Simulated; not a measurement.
# Single-point calculation, with input and output: EuZn

- system: EuZn (Pm-3m, 2 atoms in the cell)
- method: DFT, LDA, all-electron LAPW, scalar-relativistic, no spin polarisation

The structure derives from an entry of the Crystallography Open Database. Its volume is 0.76 times that of the source entry. It belongs to a series of runs on one base structure; here: volume scaled by 0.76, no spin polarisation, LAPW. Figures and captions count atoms from 1; the log counts them from 0 in places.

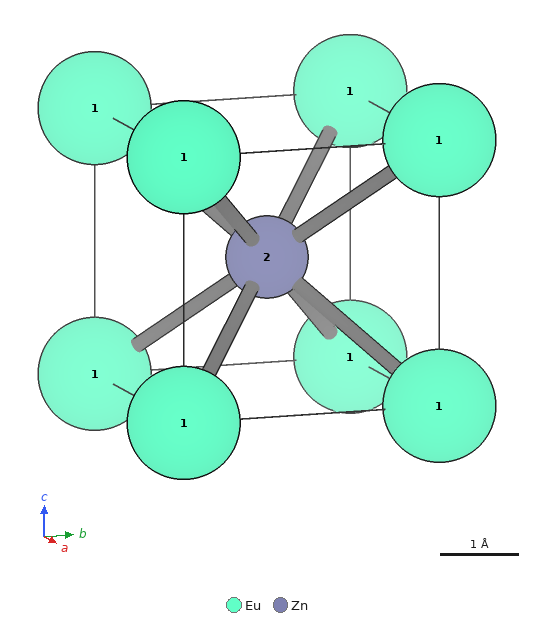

Fig. 1: The structure (ball-and-stick view of the cell of the calculation, seen at an oblique angle; atoms are numbered from 1 in the order of the input). Near neighbours in the crystal (not all of them lie inside the picture): Eu has 8 Zn at 3.01 Å; Zn has 8 Eu at 3.01 Å.

Results in brief:

- outcome: converged
- space group (tolerance 0.01 Å): Pm-3m (221)
- electrons in bands (core shells apart): 53
- free energy: −343665.4133 eV
- Fermi energy: 15.994 eV
- pressure: −0.77 GPa
- largest force (length of the vector): under 0.001 eV/Å
- hardware: 1 thread of Arm Neoverse V2, 24 GiB of memory available, shared host
- wall time: 19 s
- peak memory: 0.35 GiB

Remarks:

The f shell of Eu is treated without spin polarisation, U or localised f states, so volume, moduli and energies can differ much from those of the real material.

The input:
```yaml
crystal:
  lattice:
    - [3.4751066471, 0.0, 0.0]
    - [0.0, 3.4751066471, 0.0]
    - [0.0, 0.0, 3.4751066471]
  atoms:
    - { symbol: Eu, position: [0.0, 0.0, 0.0] }
    - { symbol: Zn, position: [0.5, 0.5, 0.5] }
kpoints:
  mp_grid: { grid: [9, 9, 9] }
scf:
  occupations: { method: fermi_dirac, width: 0.08 }
hamiltonian:
  xc: lda
  pseudopotentials: { kind: all_electron, lapw: { basis_error: 0.001 } }
output:
  forces: true
  stress: true
  eigenvalues: false
```

Launch command:
```bash
dft run input.yaml --threads 1 --pin off --max-ram 3072MiB --backend cpu --events-out ev --progress --plain --runs-dir out
```

Output:
```
settings of this run that can trade accuracy for cost: output.eigenvalues: false. Do not mix this run's numbers with those of runs without the same settings; the input reference describes each key
LAPW: plane waves up to 8.019 Å⁻¹, error target 1.0e-3 eV per atom; small_component_spin mean_spin; Zn in spheres of 1.377 Å, 20 of its electrons in bands, Dirac shells []; Eu in spheres of 1.632 Å, 33 of its electrons in bands, Dirac shells [] (how accurate: hamiltonian.pseudopotentials.lapw.basis_error, Limitations)
band count auto-derived: 33 (N_el = 53.0; filled up to band 27; 32 by the electrons, moments and atoms)
Engine: dft, aarch64-unknown-linux-gnu
Pseudopotentials: kind: all_electron
Pseudopotential: Eu, LAPW, valence charge 33, lapw/all_electron/scalar/gaussian/Eu, Koelling and Harmon's equation, gaussian nucleus
Pseudopotential: Zn, LAPW, valence charge 20, lapw/all_electron/scalar/gaussian/Zn, Koelling and Harmon's equation, gaussian nucleus
Functional definition: SPW92
  exchange = slater_x
  correlation = pw_c
Crystal: 2 atoms, lattice volume = 41.967 Å³
Basis set: ecut = 245.02479367220508 eV, 365 PW (Γ), exchange–correlation at level 2
Bands: 33, of which v1, the nominal top of the filled ones, is band 27 counted from 1 (26 counted from 0)
Symmetry: 48 space group operations
Space group: Pm-3m (ITA 221), of the structure as read, at distance tolerance 3.5e-5 Å
k-points: 35 of 729
Non-local potential: Eu, projectors of the file, none
Non-local potential: Zn, projectors of the file, none
Initial density: superposition of atomic densities (chi_scale 0.1, normalization cell)
Initial wavefunctions: plane waves of lowest kinetic energy (no species holds an atomic orbital)
Functional: x = slater, c = lda
iter 1 solved again at ethr=1.17e-2 eV; its pass at ethr=1.00e-1 eV (dr2=6.21e0 eV) is discarded
SCF iter   1: F=—  HF=-343672.414284 eV  |F-HF|=—  |Δ(HF+E_count)|=         —  Δρ=9.38e-2  dr2=6.21e0  ethr=1.17e-2  ⟨swp⟩=2.0  Hψ=12716  notcnv=0
automatic band count: the SCF goes on with 39 bands, as 33 were too few: the levels above may hold too much charge
preconditioner: auto → Kerker (q_TF=auto, 2.837 Å⁻¹)  [metal: Δε(μ)=0.021 eV  Ē_g=12.447 eV  σ=0.080 eV  W_gap=0.07  n_scr=18 (ndim 8)  ℏωp=29.8 eV  f_vac=0.000  D(μ)=11.35/eV (n_scr^D=250)]
SCF iter   2: F=—  HF=-343942.493292 eV  |F-HF|=—  |Δ(HF+E_count)|=    2.70e2  Δρ=3.83e-1  dr2=1.36e2  ethr=1.17e-2  ⟨swp⟩=3.0  Hψ=4047  notcnv=0  recentre
SCF iter   3: F=—  HF=-343671.562640 eV  |F-HF|=—  |Δ(HF+E_count)|=    2.71e2  Δρ=6.77e-2  dr2=3.41e0  ethr=1.17e-2  ⟨swp⟩=3.0  Hψ=4077  notcnv=0
SCF iter   4: F=—  HF=-343667.854784 eV  |F-HF|=—  |Δ(HF+E_count)|=    3.71e0  Δρ=5.19e-2  dr2=2.02e0  ethr=6.43e-3  ⟨swp⟩=2.0  Hψ=3733  notcnv=0
iter 5 solved again at ethr=5.57e-5 eV; its pass at ethr=3.81e-3 eV (dr2=2.95e-2 eV) is discarded
SCF iter   5: F=—  HF=-343665.426727 eV  |F-HF|=—  |Δ(HF+E_count)|=    2.43e0  Δρ=8.26e-3  dr2=2.95e-2  ethr=5.57e-5  ⟨swp⟩=2.0  Hψ=6573  notcnv=0
SCF iter   6: F=—  HF=-343665.427251 eV  |F-HF|=—  |Δ(HF+E_count)|=         —  Δρ=1.00e-2  dr2=7.12e-2  ethr=5.57e-5  ⟨swp⟩=2.0  Hψ=3909  notcnv=0
the basis was enlarged: its passes take 196.2 KiB over the memory plan, 1 of 1 planned eigensolver slots
SCF iter   7: F=—  HF=-343665.425558 eV  |F-HF|=—  |Δ(HF+E_count)|=   1.69e-3  Δρ=3.90e-3  dr2=4.10e-3  ethr=5.57e-5  ⟨swp⟩=2.0  Hψ=3906  notcnv=0
SCF iter   8: F=—  HF=-343665.422611 eV  |F-HF|=—  |Δ(HF+E_count)|=   2.95e-3  Δρ=3.07e-3  dr2=2.53e-3  ethr=7.74e-6  ⟨swp⟩=2.0  Hψ=3906  notcnv=0
SCF iter   9: F=—  HF=-343665.416154 eV  |F-HF|=—  |Δ(HF+E_count)|=   6.46e-3  Δρ=1.66e-3  dr2=7.37e-4  ethr=4.78e-6  ⟨swp⟩=2.0  Hψ=3906  notcnv=0
SCF iter  10: F=—  HF=-343665.413618 eV  |F-HF|=—  |Δ(HF+E_count)|=   2.54e-3  Δρ=5.07e-4  dr2=6.60e-5  ethr=1.39e-6  ⟨swp⟩=2.0  Hψ=3909  notcnv=0
SCF iter  11: F=—  HF=-343665.413312 eV  |F-HF|=—  |Δ(HF+E_count)|=   3.06e-4  Δρ=1.82e-4  dr2=2.64e-5  ethr=1.25e-7  ⟨swp⟩=2.0  Hψ=3911  notcnv=0
SCF iter  12: F=—  HF=-343665.413300 eV  |F-HF|=—  |Δ(HF+E_count)|=   1.21e-5  Δρ=2.44e-4  dr2=4.67e-5  ethr=4.97e-8  ⟨swp⟩=2.0  Hψ=3910  notcnv=0
SCF iter  13: F=—  HF=-343665.413275 eV  |F-HF|=—  |Δ(HF+E_count)|=   2.45e-5  Δρ=1.24e-4  dr2=1.24e-5  ethr=4.97e-8  ⟨swp⟩=2.0  Hψ=3912  notcnv=0
SCF iter  14: F=—  HF=-343665.413278 eV  |F-HF|=—  |Δ(HF+E_count)|=   2.66e-6  Δρ=8.92e-5  dr2=4.02e-6  ethr=2.34e-8  ⟨swp⟩=2.0  Hψ=3910  notcnv=0
SCF iter  15: F=—  HF=-343665.413272 eV  |F-HF|=—  |Δ(HF+E_count)|=   6.16e-6  Δρ=5.50e-5  dr2=2.38e-6  ethr=7.58e-9  ⟨swp⟩=2.0  Hψ=3910  notcnv=0
SCF iter  16: F=—  HF=-343665.413271 eV  |F-HF|=—  |Δ(HF+E_count)|=   5.61e-7  Δρ=2.04e-5  dr2=2.97e-7  ethr=4.50e-9  ⟨swp⟩=2.0  Hψ=3910  notcnv=0
SCF iter  17: F=—  HF=-343665.413271 eV  |F-HF|=—  |Δ(HF+E_count)|=   4.82e-8  Δρ=6.75e-6  dr2=3.34e-8  ethr=5.60e-10  ⟨swp⟩=2.0  Hψ=3910  notcnv=0
SCF iter  18: F=-343665.413271 eV  HF=-343665.413271 eV  |F-HF|=2.33e-10  |Δ(HF+E_count)|=   1.19e-8  Δρ=1.49e-6  dr2=8.21e-10  ethr=6.31e-11  ⟨swp⟩=2.0  Hψ=3910  notcnv=0
SCF 1 converged in 18 iterations: F = -343665.413271 eV  dr2 = 8.21e-10
```

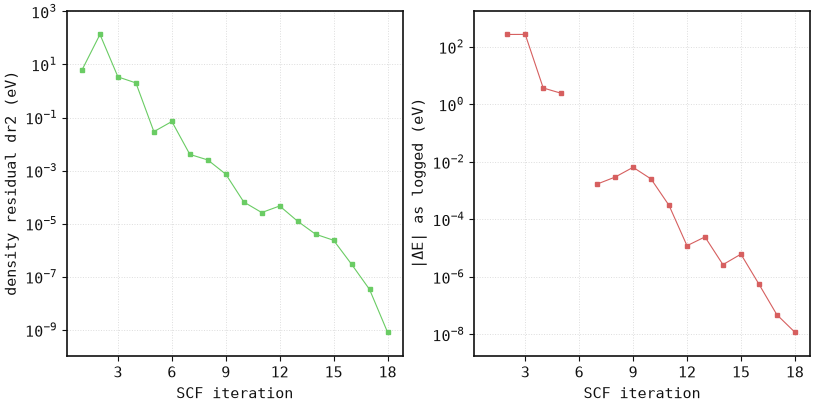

Fig. 2: Convergence of the self-consistent field: density residual dr2 and size of the energy change against the SCF iteration. The residual falls unevenly and jumps up by a factor of two or more 2 times on the way down.

```
SCF converged after 18 iterations
Free energy (F): -343665.413271 eV
Harris-Foulkes:  -343665.413271 eV  (|F-HF|=2.33e-10)
Internal energy: -343664.833647 eV  (E = F + TS)
E sigma→0 (E₀):  -343665.123459 eV
Entropy (-TS):   -0.579624 eV (-289.812 meV/atom)
Fermi energy:    15.994302 eV
--- Per-component energies (eV) ---
  E_band       = -3016.974784
  E_kinetic    = 369258.697311
  E_xc         = -8284.930740
  E_electrostatic = -704638.600218  (all electrons and nuclei)
  E_smearing   = -0.579624  (= −TS)
  E_closure    = 0.000000  (closes the sum)
  E_atoms      = -343658.697422  (free atoms, spherical and without spin; not in F)
  Σ components = -343665.413271   (vs F -343665.413271, Δ=0.00e0)
  Basis errors (estimates in eV, not in F): energy 1.5e-4 per atom: plane waves 1.2e-4 (6.1e-5 summed), levels above the bands 2.4e-60, relativity 5.1e-9, radial functions 3.0e-5, core shells 1.2e-7; eigenvalues (radial functions only) 1.9e-5; not estimated: angular momenta, meshes, grids; target (lapw.basis_error) 1.0e-3; muffin-tin radii Zn 1.377 Å, Eu 1.632 Å
--- Forces (eV/Å), atoms counted from 1 ---
  atom   1  Eu    -0.00000000     0.00000000    -0.00000000
  atom   2  Zn     0.00000000     0.00000000     0.00000000
  max |Σ_I F_I| component: 1.12e-30 eV/Å
--- Stress (GPa, compression-positive) ---
       -0.770259       0.000000       0.000000
        0.000000      -0.770259      -0.000000
        0.000000      -0.000000      -0.770259
  P = ⅓ Tr σ = -0.7703 GPa (-7.703 kbar)
settings of this run that can trade accuracy for cost: output.eigenvalues: false. Do not mix this run's numbers with those of runs without the same settings; the input reference describes each key
```
